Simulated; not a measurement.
# Spin Hall response of CdS

Wanted: a Wannier model of CdS with spin–orbit coupling and its spin Hall conductivity.

Program: an electronic-structure code. Level of theory: PBE, plane waves, spinors with spin–orbit coupling; Wannier interpolation. Results are calculated unless marked as measured.

### Step 1. The starting structure

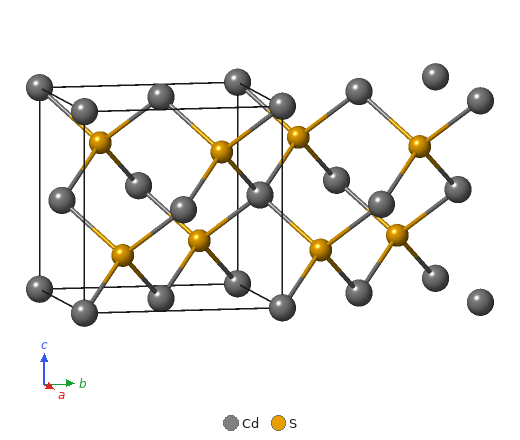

Start, viewed slightly off an axis; cadmium grey, sulfur orange. 1×2×1 cells are drawn. This picture shows the conventional cell, with its axes. Bonds to atoms that aren't drawn are left out. Some periodic images of atoms are drawn too.

The cell is taken from the Crystallography Open Database. 

### Step 2. SCF on spinors

A spin Hall current needs spin–orbit coupling here, so the states are spinors from the start. The run fixes the density and the energy scale for the windows of the Wannier step. A path through the zone is solved too, as a test for the model.

Contents of input.yaml:

```yaml
crystal:
  lattice:
    - [0.0, 2.9165, 2.9165]
    - [2.9165, 0.0, 2.9165]
    - [2.9165, 2.9165, 0.0]
  atoms:
    - { symbol: Cd, position: [0.0, 0.0, 0.0] }
    - { symbol: S, position: [0.25, 0.25, 0.25] }
kpoints:
  mp_grid: { grid: [6, 6, 6] }
  band_path:
    path:
      - [0.0, 0.0, 0.0]
      - [-0.5, -0.5, 0.0]
      - [-0.375, -0.375, 0.25]
      - [-0.375, 0.0, 0.375]
      - [0.0, 0.0, 0.0]
      - [0.0, 0.0, 0.5]
    npoints: 15
scf:
  occupations: { method: fermi_dirac, width: 0.05 }
  n_extra_bands: 4
  max_iter: 120
hamiltonian:
  xc: pbe
magnetization:
  noncollinear: true
  spin_orbit: true
output:
  write_bands: true
  eigenvalues: true
checkpoint:
  write: ck
```

Command:

```console
dft run input.yaml --threads 2 --pin off --max-ram 5120MiB --backend cpu --events-out ev --progress --plain --runs-dir out
```

Numbers of over 12 decimals in the logs are rounded to 6 here.

The program printed:

```text
scf.n_extra_bands = 4 over 26 filled bands (N_el = 26.0): the run solves 30 bands
Engine: dft, x86_64-unknown-linux-gnu
Pseudopotentials: kind: paw_fr
Pseudopotential: Cd, paw_fr, valence charge 20, recommended cutoff 420 eV (normal), Cd.paw#standard-fr
Pseudopotential: S, paw_fr, valence charge 6, recommended cutoff 420 eV (normal), S.paw#standard-fr
Functional definition: PBE
  parameter kappa = 0.804
  parameter beta = 0.066725
  exchange = pbe_x(kappa = kappa, mu = beta*pi^2/3)
  correlation = pbe_c(beta = beta)
non-collinear run that drives no moment, with spin-orbit: no starting moment large enough to seed its density (crystal.atoms[].spin), no starting occupations that ask for one, no magnetisation constraint and no magnetic field, so the semilocal B_xc is pinned to zero
Crystal: 2 atoms, lattice volume = 49.615 Å³
Basis set: ecut = 420 eV, 941 PW (Γ)
Bands: 30, of which v1, the nominal top of the filled ones, is band 26 counted from 1 (25 counted from 0)
Symmetry: 24 space group operations + 24 with time reversal
Magnetic group: BNS 216.75 (UNI 1577), of the structure as read, at distance tolerance 3.7e-5 Å
k-points: 16 of 216 (time reversal used)
Projection manifold: j_resolved (fully-relativistic pseudo-atomic orbitals)
Non-local potential: Cd, projectors of the file, l = 0: 3, l = 1: 4, l = 2: 4, l = 3: 2
Non-local potential: S, projectors of the file, l = 0: 2, l = 1: 4, l = 2: 4
PAW form: soft (Blöchl's): semilocal exchange-correlation on the pseudo side does not see the compensation charge
PAW one-centre angular grid: Cd, 590 points (default); XC on 64 Gauss nodes
PAW one-centre angular grid: S, 110 points (default); XC on 64 Gauss nodes
Initial density: superposition of atomic densities (chi_scale 0.1, normalization cell, long waves kept (reshape's long-wave potential 0.00 eV rms))
Initial wavefunctions: pseudopotential atomic-orbital guess
Functional: x = pbe(κ = 0.804, μ = 0.219515), c = pbe(β = 0.066725)
SCF iter   1: F=—  HF=-9160.583607 eV  |F-HF|=—  |Δ(HF+E_count)|=         —  Δρ=2.95e-2  dr2=3.76e-1  dr2_m=0.00e0 (ungated)  ethr=3.10e-3  |M|=0.00e0 ∫|m|=0.00e0 μB  |m|>n=0.0e0 m-floor=0.0e0 τ_xc=0.0e0  β_m=0.30  ⟨swp⟩=8.0  Hψ=2523  notcnv=0
preconditioner: auto → none  [insulator: Δε(μ)=1.353 eV  Ē_g=11.100 eV  σ=0.050 eV  W_gap=1.00  n_scr=14 (ndim 8)  ℏωp=22.4 eV  f_vac=0.066  D(μ)=0.00/eV (n_scr^D=0)  ε∞_Penn≈5.1]
SCF iter   2: F=—  HF=-9160.506269 eV  |F-HF|=—  |Δ(HF+E_count)|=   7.73e-2  Δρ=1.63e-2  dr2=8.87e-2  dr2_m=0.00e0 (ungated)  ethr=1.45e-3  |M|=0.00e0 ∫|m|=0.00e0 μB  |m|>n=0.0e0 m-floor=0.0e0 τ_xc=0.0e0  β_m=0.42  ⟨swp⟩=3.0  Hψ=948  notcnv=0
SCF iter   3: F=—  HF=-9160.499005 eV  |F-HF|=—  |Δ(HF+E_count)|=   7.26e-3  Δρ=5.95e-3  dr2=8.76e-3  dr2_m=0.00e0 (ungated)  ethr=3.41e-4  |M|=0.00e0 ∫|m|=0.00e0 μB  |m|>n=0.0e0 m-floor=0.0e0 τ_xc=0.0e0  β_m=0.59  ⟨swp⟩=2.9  Hψ=814  notcnv=0
SCF iter   4: F=—  HF=-9160.500234 eV  |F-HF|=—  |Δ(HF+E_count)|=   1.23e-3  Δρ=3.97e-4  dr2=4.21e-5  dr2_m=0.00e0 (ungated)  ethr=3.37e-5  |M|=0.00e0 ∫|m|=0.00e0 μB  |m|>n=0.0e0 m-floor=0.0e0 τ_xc=0.0e0  β_m=0.71  ⟨swp⟩=2.9  Hψ=786  notcnv=0
SCF iter   5: F=—  HF=-9160.500253 eV  |F-HF|=—  |Δ(HF+E_count)|=   1.91e-5  Δρ=1.66e-4  dr2=1.42e-5  dr2_m=0.00e0 (ungated)  ethr=1.62e-7  |M|=0.00e0 ∫|m|=0.00e0 μB  |m|>n=0.0e0 m-floor=0.0e0 τ_xc=0.0e0  β_m=0.61  ⟨swp⟩=2.0  Hψ=768  notcnv=0
SCF iter   6: F=—  HF=-9160.500249 eV  |F-HF|=—  |Δ(HF+E_count)|=   3.43e-6  Δρ=5.03e-5  dr2=6.86e-7  dr2_m=0.00e0 (ungated)  ethr=5.46e-8  |M|=0.00e0 ∫|m|=0.00e0 μB  |m|>n=0.0e0 m-floor=0.0e0 τ_xc=0.0e0  β_m=0.65  ⟨swp⟩=2.0  Hψ=742  notcnv=0
SCF iter   7: F=-9160.500250 eV  HF=-9160.500250 eV  |F-HF|=3.32e-8  |Δ(HF+E_count)|=   6.16e-7  Δρ=7.58e-6  dr2=1.91e-8  dr2_m=0.00e0 (ungated)  ethr=3.85e-10  |M|=0.00e0 ∫|m|=0.00e0 μB  |m|>n=0.0e0 m-floor=0.0e0 τ_xc=0.0e0  ⟨swp⟩=4.6  Hψ=1374  notcnv=0
SCF 1 converged in 7 iterations: F = -9160.500250 eV  dr2 = 1.91e-8
  greatest PAW one-centre occupation: 1.000 electrons in one spin orbital (limit 2), on the Cd atom at site 0 (counted from 0), in its partial waves of l = 0
NSCF: frozen V_eff on 76 k-points
SCF converged after 7 iterations
Magnetization: |M| = 0.0000 μB,  M = (+0.0000, +0.0000, +0.0000) μB
Absolute magnetization: 0.0000 μB (∫|m|)
  site 0: m = (+0.0000, +0.0000, +0.0000) μB, |m| = 0.0000 μB  (R = 1.04 Å)
  site 1: m = (+0.0000, +0.0000, +0.0000) μB, |m| = 0.0000 μB  (R = 1.04 Å)
Free energy (F): -9160.500250 eV
Harris-Foulkes:  -9160.500250 eV  (|F-HF|=3.32e-8)
Internal energy: -9160.500250 eV  (E = F + TS)
E sigma→0 (E₀):  -9160.500250 eV
Entropy (-TS):   -0.000000 eV (-0.000 meV/atom)
Fermi energy:    7.517037 eV
--- Per-component energies (eV) ---
  E_band       = -507.418978
  E_kinetic    = 612.137114
  E_local      = -4010.940771  (includes V_loc(G=0)·N_el)
  E_nonlocal   = 60.281044
  E_hartree    = 1842.376349
  E_xc         = -274.053654
  E_vxc        = -309.331287  (∫ρ·V_xc dr)
  E_paw        = -4685.319048  (= ΣΔE_a)
  E_vpaw       = -544.311088  (= ΣTr[D̂ρ^β])
  E_aug_tail   = 0.000016  (compensation charges beyond the density's cutoff)
  E_ewald      = -2704.981299
  E_smearing   = -0.000000  (= −TS)
  E_closure    = -0.000000  (closes the sum)
  Σ components = -9160.500250   (vs F -9160.500250, Δ=0.00e0)
--- Band table (eV; the first three rows and the last of 16) ---
  k-point 0: bands = [... 22 lower, 6.9280, 6.9280, 6.9280, 6.9280, 8.0574, 8.0574, 13.1481, 13.1481]
  k-point 1: bands = [... 22 lower, 6.6914, 6.6914, 6.7107, 6.7395, 9.2179, 9.2179, 13.0533, 13.0533]
  k-point 2: bands = [... 22 lower, 6.3145, 6.3145, 6.3406, 6.3687, 9.8867, 9.8867, 13.5970, 13.5970]
  k-point 15: bands = [... 22 lower, 4.6963, 4.7729, 4.7923, 4.8193, 11.6216, 11.6443, 12.0028, 12.0247]
```

Run time: 2.6 s. Hardware: 2 threads of AMD EPYC 9R45, shared host; peak memory 0.45 GiB.

In the SCF lines HF is the Harris–Foulkes energy and dr2 the Hartree energy of the density residual, in eV; the loop may stop once dr2 is under the threshold and the program's other checks hold. Hψ counts applications of the Hamiltonian.

Read from the output:

```
Fermi energy                      : 7.517 eV
gap, the smaller of mesh and path : 1.129 eV
```

Electronic bands along the path, in eV, zero at the Fermi level; v1 is the highest filled band, c1 the lowest empty one:

| point | v4 | v3 | v2 | v1 | c1 | c2 | c3 | c4 |
| --- | --- | --- | --- | --- | --- | --- | --- | --- |
| Γ | -0.59 | -0.59 | -0.59 | -0.59 | 0.54 | 0.54 | 5.63 | 5.63 |
| X | -2.49 | -2.49 | -2.48 | -2.48 | 2.95 | 2.95 | 3.75 | 3.75 |
| U | -3.16 | -3.11 | -2.14 | -2.12 | 3.63 | 3.63 | 4.83 | 4.84 |
| K | -3.16 | -3.11 | -2.14 | -2.12 | 3.63 | 3.63 | 4.83 | 4.84 |
| Γ | -0.59 | -0.59 | -0.59 | -0.59 | 0.54 | 0.54 | 5.63 | 5.63 |
| L | -1.38 | -1.38 | -1.33 | -1.33 | 2.41 | 2.41 | 6.29 | 6.29 |

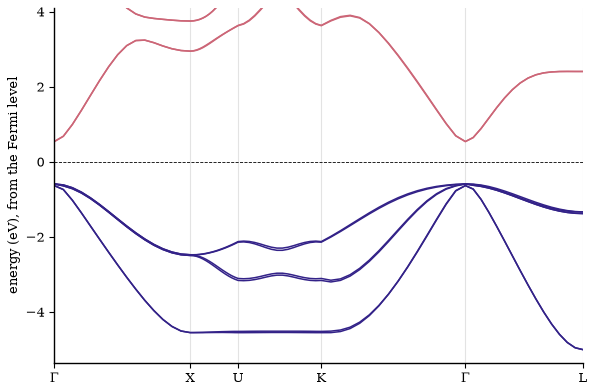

Electronic bands along the path; lines of filled and empty bands in two colours.

The run, held to time reversal, converged; its Fermi energy lies at 7.52 eV on this program's zero.

### Step 3. Overlaps and projections

Hall sums need up to millions of k-points, far too many to solve directly. Wannier functions carry the Hamiltonian from a coarse mesh to any point. States in the frozen window are kept exactly on the mesh, and the wide outer window gives the s and p orbitals states to project on.

Trial orbitals: Cd 5s, Cd 4d, S 3s and S 3p (20 spinor functions). The windows are counted from 7.49 eV, midway between the highest filled and the lowest empty state of the run before: outer to 10.0 eV above it, frozen to 0.2 eV.

input.yaml, the sections that differ from step 2:

```yaml
kpoints:
  mp_grid: { grid: [6, 6, 6] }
checkpoint:
  read: ck
output:
  wannier:
    kmesh: [4, 4, 4]
    projections:
      - { species: Cd, l: s, shell: 5 }
      - { species: Cd, l: d, shell: 4 }
      - { species: S, l: s, shell: 3 }
      - { species: S, l: p, shell: 3 }
    seedname: w
    disentanglement: { window: [-5.6, 17.49], frozen_window: [-5.6, 7.71] }
# crystal, scf, hamiltonian, magnetization: as in step 2
```

The program printed:

```text
[...]
Crystal: 2 atoms, lattice volume = 49.615 Å³
Basis set: ecut = 420 eV, 941 PW (Γ)
Bands: 30, of which v1, the nominal top of the filled ones, is band 26 counted from 1 (25 counted from 0)
[... 1 set-up line left out ...]
[...]
k-points: 16 of 216 (time reversal used)
Projection manifold: j_resolved (fully-relativistic pseudo-atomic orbitals)
[...]
Stability of the state it starts from, as read at its close in the noncollinear treatment: not read negative (Ritz values of 1 − χ₀K, real part plus size of imaginary part, from 0.94 to 1.0, by its mixing steps under the symmetry group of the SCF that read it)
[...]
iter 1 solved again at ethr=4.86e-7 eV; its pass at ethr=3.10e-3 eV (dr2=1.26e-4 eV) is discarded
SCF iter   1: F=—  HF=-9160.500250 eV  |F-HF|=—  |Δ(HF+E_count)|=         —  Δρ=7.60e-6  dr2=1.90e-8  dr2_m=0.00e0 (ungated)  ethr=4.86e-7  |M|=0.00e0 ∫|m|=0.00e0 μB  |m|>n=0.0e0 m-floor=0.0e0 τ_xc=0.0e0  β_m=0.30  ⟨swp⟩=3.0  Hψ=3719  notcnv=0
eigensolver tolerance schedule: the retry pair's looser diagonalisation over-reported the residual by 6645.27 of it (diagonalisation noise at an unbounded share of the residual, at the tolerance the schedule requests for it); recorded, not acted on — ethr = c·dr2/N_el stays at c = 1.0e-1
[...]
SCF iter   2: F=—  HF=-9160.500250 eV  |F-HF|=—  |Δ(HF+E_count)|=   2.78e-7  Δρ=5.09e-6  dr2=8.02e-9  dr2_m=0.00e0 (ungated)  ethr=7.31e-11  |M|=0.00e0 ∫|m|=0.00e0 μB  |m|>n=0.0e0 m-floor=0.0e0 τ_xc=0.0e0  β_m=0.54  ⟨swp⟩=4.8  Hψ=1488  notcnv=0
SCF iter   3: F=-9160.500250 eV  HF=-9160.500250 eV  |F-HF|=1.44e-9  |Δ(HF+E_count)|=   2.19e-8  Δρ=1.49e-6  dr2=1.22e-9  dr2_m=0.00e0 (ungated)  ethr=3.09e-11  |M|=0.00e0 ∫|m|=0.00e0 μB  |m|>n=0.0e0 m-floor=0.0e0 τ_xc=0.0e0  ⟨swp⟩=1.0  Hψ=1308  notcnv=0
SCF 1 converged in 3 iterations: F = -9160.500250 eV  dr2 = 1.22e-9
[...]
NSCF: frozen V_eff on 10 k-points
the Wannier pass solved 10 of the 64 points of its mesh, and has the states at the others by symmetry: states obtained by the crystal's operations at points that were solved too leave a residual of 2.78e-13 eV (read by the count's bands and the next), within 5.56e-6 eV
[...]
SCF converged after 3 iterations
Magnetization: |M| = 0.0000 μB,  M = (+0.0000, +0.0000, +0.0000) μB
Absolute magnetization: 0.0000 μB (∫|m|)
  site 0: m = (+0.0000, +0.0000, +0.0000) μB, |m| = 0.0000 μB  (R = 1.04 Å)
  site 1: m = (+0.0000, +0.0000, +0.0000) μB, |m| = 0.0000 μB  (R = 1.04 Å)
Free energy (F): -9160.500250 eV
[...]
Internal energy: -9160.500250 eV  (E = F + TS)
E sigma→0 (E₀):  -9160.500250 eV
Entropy (-TS):   -0.000000 eV (-0.000 meV/atom)
Fermi energy:    7.517132 eV
[...]
--- Band table (eV; the first three rows and the last of 16) ---
  k-point 0: bands = [... 22 lower, 6.9281, 6.9281, 6.9281, 6.9281, 8.0576, 8.0576, 13.1481, 13.1481]
  k-point 1: bands = [... 22 lower, 6.6914, 6.6914, 6.7108, 6.7395, 9.2180, 9.2180, 13.0534, 13.0534]
  k-point 2: bands = [... 22 lower, 6.3146, 6.3146, 6.3406, 6.3687, 9.8868, 9.8868, 13.5972, 13.5972]
  k-point 15: bands = [... 22 lower, 4.6964, 4.7730, 4.7923, 4.8193, 11.6218, 11.6445, 12.0029, 12.0248]
```

The job ended after 2.5 s (2 threads; peak memory 0.48 GiB; 4.4 s of CPU time).

The run wrote the overlaps, projections and energies for the next step.

### Step 4. Summary of results

```
Hall conductivities : none obtained
```

**Reading.** No Hall value is taken from this chain: it ended before the sums over the zone.

[Logs and program files are shortened in this print: banners, set-up blocks, solver, clock and traceback lines can be left out without a mark of their own.]

[Logs are printed without paths, hosts, clocks, repeated set-up lines and the standing remarks that a program may print on its own settings, such as how far it seeks lower states.]

[Hosts, paths, dates, database ids (printed as entryN), source tags and the programs' standing remarks are cut or masked in the printed files.]

[Where a cell is said to come from a database of computed structures, the database is the Materials Project.]

[Lattice constants of own cells that a recipe calls measured were typed without a cited source.]
